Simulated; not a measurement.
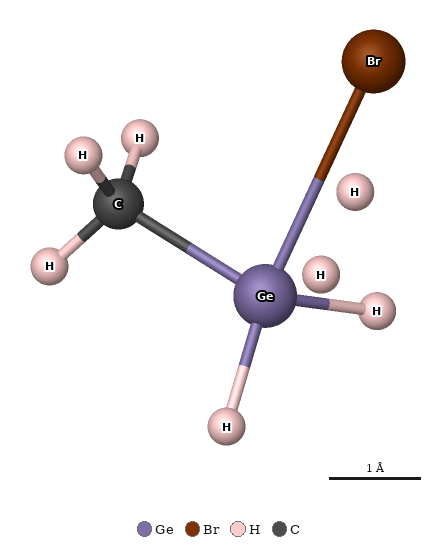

The structure as given in the input (ball-and-stick view, seen at a tilt). Sticks mark near contacts. Bond lengths as drawn: Br–Ge 2.89 Å, C–Ge 1.98 Å, C–H 1.09 Å and Ge–H 1.51 to 1.55 Å.

# Geometry relaxation, with input and output: CH₇BrGe

System: CH₇BrGe.
Method: RKS PBE0-D4/def2-SVP.

The input holds or restrains some coordinates. Figures and captions count atoms from 1; the log counts them from 0 in places.

What the program printed:
```
Functional definition: PBE0
  name "PBE0"
  cite "Adamo & Barone, J. Chem. Phys. 110, 6158 (1999) doi:10.1063/1.478522"
  cite "Perdew, Burke & Ernzerhof, Phys. Rev. Lett. 77, 3865 (1996) doi:10.1103/PhysRevLett.77.3865"
  parent pbe
  parameter a = 0.25
  parameter kappa = 0.804
  parameter beta = 0.06672455060314922
  exchange = (1 - a)*pbe_x(kappa = kappa, mu = beta*pi^2/3) + a*exact_x
  correlation = pbe_c(beta = beta)
1217 factors; integrals over basis functions are off by at most 3.7e-4 eV
mean field evaluation 1: about -127676.4033 eV, gradient 4.3e1 eV
mean field evaluation 2: about -127673.6680 eV, gradient 5.2e1 eV
mean field evaluation 4: about -127680.6553 eV, gradient 2.2e0 eV
mean field evaluation 8: about -127680.6742 eV, gradient 7.6e-2 eV
mean field evaluation 16: about -127680.6742 eV, gradient 7.4e-5 eV
mean field -127680.67423389 eV, -4692.1782330260 hartree, gradient 7.4e-5 eV, S^2 0.000000; 0 other end points of the search recorded, 0 dependent functions left out
the calculation of the forces begins
reference -127680.67426156 eV, -4692.1782340429 hartree; 40, 40 occupied and 73, 73 virtual orbitals, 1217 factors
relax step   1: F+E_penalty+E_count = -127680.85512260 eV  Δ(F+E_penalty+E_count) = +0.000e0 eV  max|allowed force component| = 8.497e-1 eV/Å  Δτ_max = 0.0000 Å  (25 SCF iters, accepted)
  distance Ge 0 - H 6 held at 1.963917 Å   reaction = +3.6101e-1 eV/Å
  distance Br 1 - H 5 held at 1.977632 Å   reaction = +7.1079e-1 eV/Å
  distance Ge 0 - Br 1 held at 2.888090 Å   reaction = -8.3899e-2 eV/Å
  distance H 5 - H 6 held at 0.987800 Å   reaction = +1.0392e0 eV/Å
these checks for a lower state are left out or cut short: starts, cluster_reference, orbital_swaps, neighbouring_geometries, increment
1217 factors; integrals over basis functions are off by at most 3.9e-4 eV
mean field -127680.88349373 eV, -4692.1859231832 hartree, gradient 1.4e-5 eV, S^2 0.000000; 0 other end points of the search recorded, 0 dependent functions left out
the calculation of the forces begins
reference -127680.88352124 eV, -4692.1859241944 hartree; 40, 40 occupied and 73, 73 virtual orbitals, 1217 factors
relax step   2: F+E_penalty+E_count = -127681.06210607 eV  Δ(F+E_penalty+E_count) = -2.070e-1 eV  max|allowed force component| = 3.569e-1 eV/Å  Δτ_max = 0.2074 Å  (29 SCF iters, accepted)
  distance Ge 0 - H 6 held at 1.963917 Å   reaction = +3.6265e-1 eV/Å
  distance Br 1 - H 5 held at 1.977632 Å   reaction = +5.8604e-1 eV/Å
  distance Ge 0 - Br 1 held at 2.888090 Å   reaction = -5.6281e-2 eV/Å
  distance H 5 - H 6 held at 0.987800 Å   reaction = +1.1772e0 eV/Å
these checks for a lower state are left out or cut short: starts, cluster_reference, orbital_swaps, neighbouring_geometries, increment
1217 factors; integrals over basis functions are off by at most 3.9e-4 eV
mean field -127680.91507415 eV, -4692.1870837425 hartree, gradient 9.1e-6 eV, S^2 0.000000; 0 other end points of the search recorded, 0 dependent functions left out
the calculation of the forces begins
reference -127680.91510129 eV, -4692.1870847399 hartree; 40, 40 occupied and 73, 73 virtual orbitals, 1217 factors
relax step   3: F+E_penalty+E_count = -127681.09222137 eV  Δ(F+E_penalty+E_count) = -3.012e-2 eV  max|allowed force component| = 1.553e-1 eV/Å  Δτ_max = 0.1711 Å  (28 SCF iters, accepted)
  distance Ge 0 - H 6 held at 1.963917 Å   reaction = +5.2034e-1 eV/Å
  distance Br 1 - H 5 held at 1.977632 Å   reaction = +5.1535e-1 eV/Å
  distance Ge 0 - Br 1 held at 2.888090 Å   reaction = -9.8082e-2 eV/Å
  distance H 5 - H 6 held at 0.987800 Å   reaction = +1.2525e0 eV/Å
these checks for a lower state are left out or cut short: starts, cluster_reference, orbital_swaps, neighbouring_geometries, increment
1217 factors; integrals over basis functions are off by at most 3.9e-4 eV
mean field evaluation 32: about -127680.9192 eV, gradient 1.8e-2 eV
mean field -127680.92278616 eV, -4692.1873671535 hartree, gradient 4.7e-5 eV, S^2 0.000000; 0 other end points of the search recorded, 0 dependent functions left out
the calculation of the forces begins
reference -127680.92281353 eV, -4692.1873681593 hartree; 40, 40 occupied and 73, 73 virtual orbitals, 1217 factors
relax step   4: F+E_penalty+E_count = -127681.09915198 eV  Δ(F+E_penalty+E_count) = -6.931e-3 eV  max|allowed force component| = 6.075e-2 eV/Å  Δτ_max = 0.0863 Å  (24 SCF iters, accepted)
  distance Ge 0 - H 6 held at 1.963917 Å   reaction = +5.0075e-1 eV/Å
  distance Br 1 - H 5 held at 1.977632 Å   reaction = +5.3354e-1 eV/Å
  distance Ge 0 - Br 1 held at 2.888090 Å   reaction = -1.0094e-1 eV/Å
  distance H 5 - H 6 held at 0.987800 Å   reaction = +1.2664e0 eV/Å
these checks for a lower state are left out or cut short: starts, cluster_reference, orbital_swaps, neighbouring_geometries, increment
1217 factors; integrals over basis functions are off by at most 3.9e-4 eV
mean field -127680.92288012 eV, -4692.1873706066 hartree, gradient 4.1e-5 eV, S^2 0.000000; 0 other end points of the search recorded, 0 dependent functions left out
the calculation of the forces begins
reference -127680.92290742 eV, -4692.1873716098 hartree; 40, 40 occupied and 73, 73 virtual orbitals, 1217 factors
relax step   5: F+E_penalty+E_count = -127681.09996561 eV  Δ(F+E_penalty+E_count) = -8.136e-4 eV  max|allowed force component| = 7.684e-2 eV/Å  Δτ_max = 0.0253 Å  (24 SCF iters, accepted)
  distance Ge 0 - H 6 held at 1.963917 Å   reaction = +5.0532e-1 eV/Å
  distance Br 1 - H 5 held at 1.977632 Å   reaction = +5.2141e-1 eV/Å
  distance Ge 0 - Br 1 held at 2.888090 Å   reaction = -7.8699e-2 eV/Å
  distance H 5 - H 6 held at 0.987800 Å   reaction = +1.2525e0 eV/Å
these checks for a lower state are left out or cut short: starts, cluster_reference, orbital_swaps, neighbouring_geometries, increment
1217 factors; integrals over basis functions are off by at most 3.9e-4 eV
mean field -127680.92340752 eV, -4692.1873899880 hartree, gradient 2.1e-5 eV, S^2 0.000000; 0 other end points of the search recorded, 0 dependent functions left out
the calculation of the forces begins
reference -127680.92343482 eV, -4692.1873909915 hartree; 40, 40 occupied and 73, 73 virtual orbitals, 1217 factors
relax step   6: F+E_penalty+E_count = -127681.10042674 eV  Δ(F+E_penalty+E_count) = -4.611e-4 eV  max|allowed force component| = 5.015e-2 eV/Å  Δτ_max = 0.0154 Å  (22 SCF iters, accepted)
  distance Ge 0 - H 6 held at 1.963917 Å   reaction = +5.0717e-1 eV/Å
  distance Br 1 - H 5 held at 1.977632 Å   reaction = +5.2531e-1 eV/Å
  distance Ge 0 - Br 1 held at 2.888090 Å   reaction = -8.1811e-2 eV/Å
  distance H 5 - H 6 held at 0.987800 Å   reaction = +1.2471e0 eV/Å
these checks for a lower state are left out or cut short: starts, cluster_reference, orbital_swaps, neighbouring_geometries, increment
1217 factors; integrals over basis functions are off by at most 3.9e-4 eV
mean field -127680.92350367 eV, -4692.1873935215 hartree, gradient 6.1e-5 eV, S^2 0.000000; 0 other end points of the search recorded, 0 dependent functions left out
the calculation of the forces begins
reference -127680.92353097 eV, -4692.1873945249 hartree; 40, 40 occupied and 73, 73 virtual orbitals, 1217 factors
relax step   7: F+E_penalty+E_count = -127681.10049968 eV  Δ(F+E_penalty+E_count) = -7.294e-5 eV  max|allowed force component| = 4.700e-3 eV/Å  Δτ_max = 0.0032 Å  (20 SCF iters, accepted)
  distance Ge 0 - H 6 held at 1.963917 Å   reaction = +5.0721e-1 eV/Å
  distance Br 1 - H 5 held at 1.977632 Å   reaction = +5.2813e-1 eV/Å
  distance Ge 0 - Br 1 held at 2.888090 Å   reaction = -8.5943e-2 eV/Å
  distance H 5 - H 6 held at 0.987800 Å   reaction = +1.2478e0 eV/Å
1217 factors; integrals over basis functions are off by at most 3.9e-4 eV
mean field evaluation 64: about -127680.9235 eV, gradient 1.9e-4 eV
```

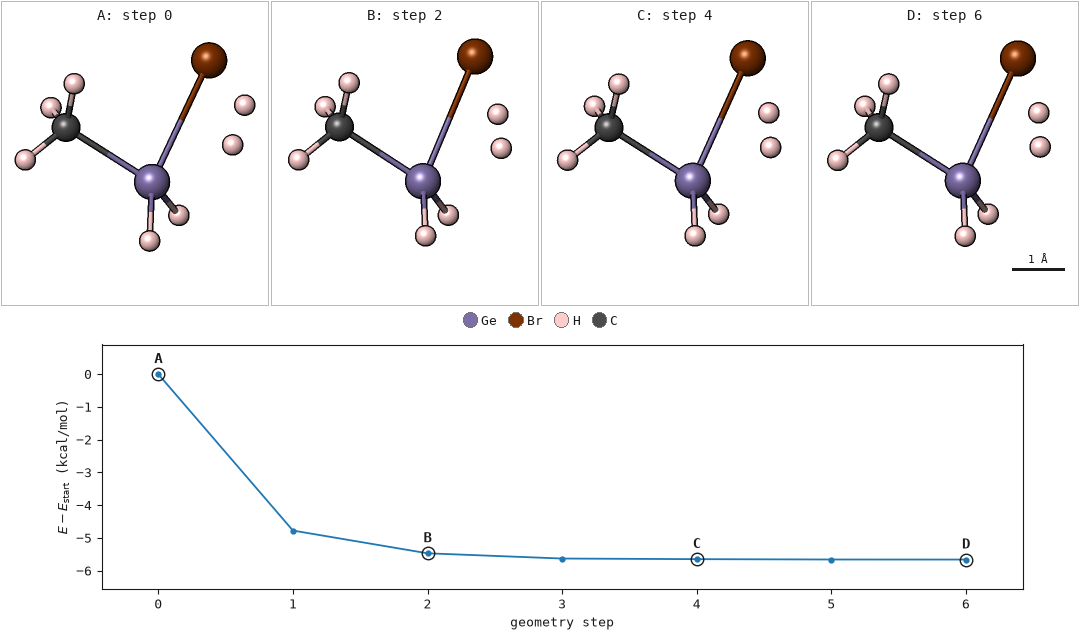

Frames of the restrained relaxation (ball-and-stick view, seen at a tilt) above the curves, on which the letters mark them (the first geometry is step 0 here and step 1 in the log).

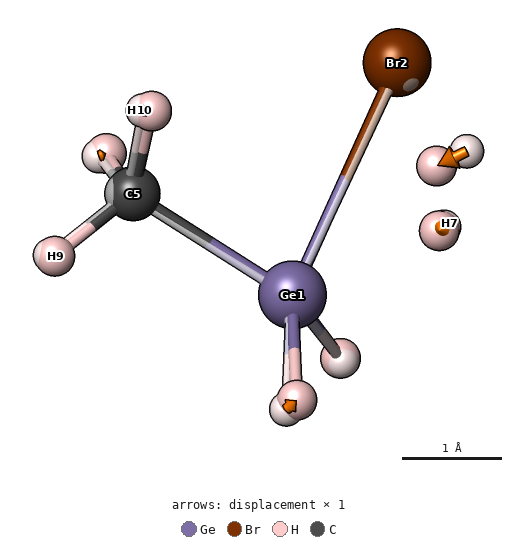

Start (faint) and end (solid) with the displacements as orange arrows, at true length (ball-and-stick view, seen at a tilt). The two geometries are laid on each other by the best rigid fit. Over 6 geometry steps the energy falls by 5.66 kcal/mol. Largest force component: 0.85 eV/Å at the start, 0.0047 eV/Å at the end. The largest move after the best rigid fit is that of H6, 0.35 Å. Largest moves by element: H 0.35 Å, C 0.06 Å, Br 0.05 Å, Ge 0.04 Å. Among the contacts that change: Ge1–C5 1.977 → 1.930 Å, Ge1–H3 1.514 → 1.526 Å, C5–H10 1.088 → 1.099 Å, Ge1–H4 1.552 → 1.557 Å. Among the angles that change: Br2–Ge1–H4 154.9° → 150.6°, H3–Ge1–H4 105.2° → 108.2°. (Atoms are counted from 1 in the order of the input.)

```
mean field -127680.92350367 eV, -4692.1873935215 hartree, gradient 6.1e-5 eV, S^2 0.000000; 1 other end points of the search recorded, 0 dependent functions left out
the calculation of the forces begins
reference -127680.92353097 eV, -4692.1873945249 hartree; 40, 40 occupied and 73, 73 virtual orbitals, 1217 factors
Total energy: -127681.10052698 eV, -4692.1938990082 hartree
Atom 0 at    -0.354721    -0.686520     0.167055 Å, force     0.288195    -0.051713     0.389928 eV/Å
Atom 1 at     2.195724    -0.380186    -1.152965 Å, force    -0.090005    -0.079154     0.454308 eV/Å
Atom 2 at    -0.426925    -1.913781    -0.737199 Å, force    -0.000300    -0.000632     0.001855 eV/Å
Atom 3 at    -1.194330    -0.974804     1.445852 Å, force     0.000940    -0.002545    -0.000916 eV/Å
Atom 4 at    -0.679037     1.126603    -0.408841 Å, force     0.003455    -0.003903    -0.000958 eV/Å
Atom 5 at     1.575868    -0.708822     0.696036 Å, force    -0.491403    -0.115241     0.547682 eV/Å
Atom 6 at     1.056372    -0.869657     1.520660 Å, force     0.291716     0.249850    -1.391178 eV/Å
Atom 7 at    -0.492386     1.202168    -1.487178 Å, force     0.000506     0.002388    -0.002091 eV/Å
Atom 8 at    -1.709362     1.415176    -0.151131 Å, force    -0.001353     0.000914     0.001038 eV/Å
Atom 9 at     0.028696     1.789823     0.107710 Å, force    -0.001752     0.000037     0.000332 eV/Å
Dipole moment:    -0.846897     0.076753     0.442791 e Å
```

Trajectory as extended XYZ (Å, eV, eV/Å), 7 frames, from step=1 to step=7:
```
10
Properties=species:S:1:pos:R:3:forces:R:3 step=1 energy=-127680.85512
Ge   -0.3850   -0.6823    0.1899    0.4608   0.6703   0.1652
Br    2.1809   -0.4070   -1.1068    0.2680  -0.0736   0.4913
H    -0.4405   -1.9194   -0.6805    0.0160  -0.1581  -0.2670
H    -1.3328   -0.9804    1.3820    0.1718   0.0647   0.2915
C    -0.7160    1.1682   -0.4211    0.1499  -0.8497   0.2182
H     1.8893   -0.8045    0.8084   -1.4031   0.1008  -0.3497
H     1.1248   -0.9204    1.4231    0.3343   0.1287  -0.5679
H    -0.5634    1.2417   -1.4944    0.1669  -0.0915  -0.3938
H    -1.7336    1.4545   -0.1689   -0.4756   0.0532   0.2020
H    -0.0238    1.8496    0.0683    0.3109   0.1552   0.2103
10
Properties=species:S:1:pos:R:3:forces:R:3 step=2 energy=-127681.06211
Ge   -0.3412   -0.6719    0.1801    0.2082   0.1711   0.1888
Br    2.2174   -0.3930   -1.1301   -0.0565  -0.0723   0.5130
H    -0.4221   -1.9087   -0.7134    0.0354   0.0295  -0.0279
H    -1.2447   -0.9552    1.4181    0.1502   0.0204   0.1062
C    -0.7053    1.1528   -0.4182    0.1230  -0.3569   0.0767
H     1.6957   -0.7829    0.7372   -0.8675  -0.0045   0.2502
H     1.0882   -0.9275    1.5025    0.3275   0.2273  -1.1419
H    -0.5490    1.2202   -1.4997    0.0786  -0.0284  -0.0868
H    -1.7336    1.4303   -0.1523   -0.0915  -0.0423   0.0776
H    -0.0056    1.8359    0.0758    0.0926   0.0561   0.0441
10
Properties=species:S:1:pos:R:3:forces:R:3 step=3 energy=-127681.09222
Ge   -0.3595   -0.6943    0.1716    0.2911   0.0337   0.3970
Br    2.1852   -0.3017   -1.1366   -0.0523  -0.1768   0.4171
H    -0.4400   -1.9286   -0.7299    0.0243   0.0613   0.0485
H    -1.1868   -0.9674    1.4673   -0.0050   0.0048  -0.1024
C    -0.6629    1.1230   -0.4181   -0.1553  -0.0530   0.0627
H     1.5457   -0.7169    0.6882   -0.3710  -0.1190   0.6109
H     1.0507   -0.9049    1.5220    0.2607   0.2769  -1.4420
H    -0.4950    1.1874   -1.5011    0.0065  -0.0159   0.0384
H    -1.6902    1.4123   -0.1461    0.0066   0.0483  -0.0250
H     0.0527    1.7910    0.0827   -0.0057  -0.0602  -0.0051
10
Properties=species:S:1:pos:R:3:forces:R:3 step=4 energy=-127681.09915
Ge   -0.3469   -0.6758    0.1691    0.2450  -0.1301   0.3938
Br    2.2072   -0.3845   -1.1472   -0.1182  -0.0523   0.4513
H    -0.4169   -1.9079   -0.7321   -0.0169   0.0314   0.0254
H    -1.1861   -0.9568    1.4526    0.0130   0.0009  -0.0334
C    -0.6859    1.1341   -0.4121    0.0136  -0.0266  -0.0141
H     1.5736   -0.7222    0.6954   -0.4569  -0.1659   0.5730
H     1.0606   -0.9078    1.5189    0.2910   0.3256  -1.3984
H    -0.4999    1.2039   -1.4914    0.0027   0.0175   0.0124
H    -1.7208    1.4112   -0.1562    0.0343  -0.0057  -0.0037
H     0.0150    1.8058    0.1030   -0.0075   0.0053  -0.0063
10
Properties=species:S:1:pos:R:3:forces:R:3 step=5 energy=-127681.09997
Ge   -0.3560   -0.6871    0.1665    0.3010  -0.0592   0.3851
Br    2.1954   -0.3723   -1.1496   -0.0878  -0.0771   0.4499
H    -0.4212   -1.9185   -0.7316   -0.0084  -0.0052  -0.0036
H    -1.1921   -0.9685    1.4483   -0.0116  -0.0084   0.0011
C    -0.6821    1.1238   -0.4117    0.0344   0.0768   0.0027
H     1.5770   -0.7087    0.6984   -0.5065  -0.1446   0.5440
H     1.0549   -0.8850    1.5183    0.3048   0.2864  -1.3824
H    -0.4976    1.2085   -1.4894    0.0039  -0.0346  -0.0202
H    -1.7082    1.4225   -0.1513   -0.0272  -0.0234   0.0150
H     0.0298    1.7853    0.1022   -0.0025  -0.0106   0.0084
10
Properties=species:S:1:pos:R:3:forces:R:3 step=6 energy=-127681.10043
Ge   -0.3554   -0.6851    0.1669    0.2967  -0.1065   0.3767
Br    2.1956   -0.3803   -1.1525   -0.0887  -0.0761   0.4538
H    -0.4271   -1.9149   -0.7367    0.0013   0.0250   0.0127
H    -1.1946   -0.9778    1.4450   -0.0012   0.0087   0.0001
C    -0.6783    1.1273   -0.4092   -0.0045   0.0015   0.0040
H     1.5755   -0.7063    0.6969   -0.4937  -0.1235   0.5458
H     1.0554   -0.8698    1.5206    0.2936   0.2580  -1.3889
H    -0.4941    1.2020   -1.4881    0.0026   0.0037   0.0027
H    -1.7083    1.4152   -0.1493    0.0021   0.0091  -0.0010
H     0.0312    1.7896    0.1066   -0.0082   0.0000  -0.0060
10
Properties=species:S:1:pos:R:3:forces:R:3 step=7 energy=-127681.10050
Ge   -0.3547   -0.6865    0.1671    0.2882  -0.0517   0.3899
Br    2.1957   -0.3802   -1.1530   -0.0900  -0.0792   0.4543
H    -0.4269   -1.9138   -0.7372   -0.0003  -0.0006   0.0019
H    -1.1943   -0.9748    1.4459    0.0009  -0.0025  -0.0009
C    -0.6790    1.1266   -0.4088    0.0035  -0.0039  -0.0010
H     1.5759   -0.7088    0.6960   -0.4914  -0.1152   0.5477
H     1.0564   -0.8697    1.5207    0.2917   0.2498  -1.3912
H    -0.4924    1.2022   -1.4872    0.0005   0.0024  -0.0021
H    -1.7094    1.4152   -0.1511   -0.0014   0.0009   0.0010
H     0.0287    1.7898    0.1077   -0.0018   0.0000   0.0003
```

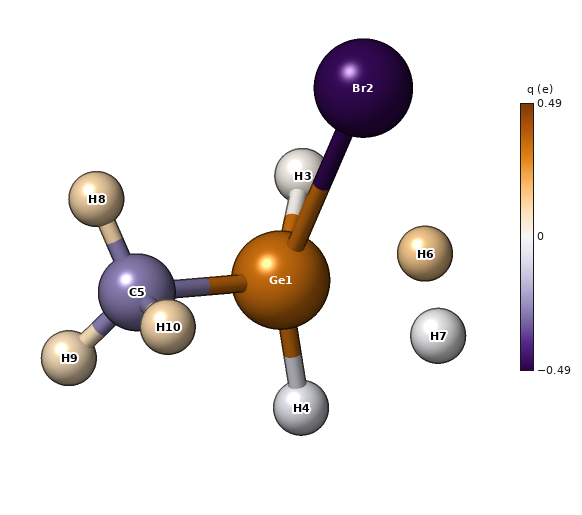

Mulliken charges, as the colour of each atom (ball-and-stick view, seen at a tilt; atoms are numbered from 1 in the order of the input; Mulliken charges depend strongly on the basis). By element: Ge +0.34, Br −0.47, H −0.05 to +0.14 and C −0.27 e.

The run was set up as follows.

Input file:
```yaml
crystal:
  periodic: [false, false, false]
  atoms:
    - {symbol: Ge, position_ang: [-0.385000, -0.682300, 0.189900]}
    - {symbol: Br, position_ang: [2.180900, -0.407000, -1.106800]}
    - {symbol: H, position_ang: [-0.440500, -1.919400, -0.680500]}
    - {symbol: H, position_ang: [-1.332800, -0.980400, 1.382000]}
    - {symbol: C, position_ang: [-0.716000, 1.168200, -0.421100]}
    - {symbol: H, position_ang: [1.889300, -0.804500, 0.808400]}
    - {symbol: H, position_ang: [1.124800, -0.920400, 1.423100]}
    - {symbol: H, position_ang: [-0.563400, 1.241700, -1.494400]}
    - {symbol: H, position_ang: [-1.733600, 1.454500, -0.168900]}
    - {symbol: H, position_ang: [-0.023800, 1.849600, 0.068300]}
basis:
  gaussian: {orbitals: def2-SVP}
hamiltonian: {xc: pbe0, dispersion: d4}
relax: {f_tol: 0.04, max_steps: 150, escape_saddle: false, constraints: [{distance: [0, 6]}, {distance: [1, 5]}, {distance: [0, 1]}, {distance: [5, 6]}]}
```

Launched with:
```bash
dft run in.yaml --threads 8 --pin off --events-out ev --progress --plain --max-ram 19148MiB
```

Results in brief:

| quantity | value |
| --- | --- |
| outcome | converged under the restraints of the input |
| total energy | −127681.1005 eV |
| mean-field energy | −127680.9235 eV |
| dispersion energy | −0.1770 eV |
| SCF solution under orbital rotations | stable |
| largest force (length of the vector) at the end, held atoms and coordinates included | 1.443 eV/Å |
| dipole moment | 4.61 D |
| hardware | 8 threads of Intel Xeon, 31 GiB of memory available, shared host |
| wall time | 5.5 s (CPU time 32 s) |
| peak memory | 0.32 GiB |
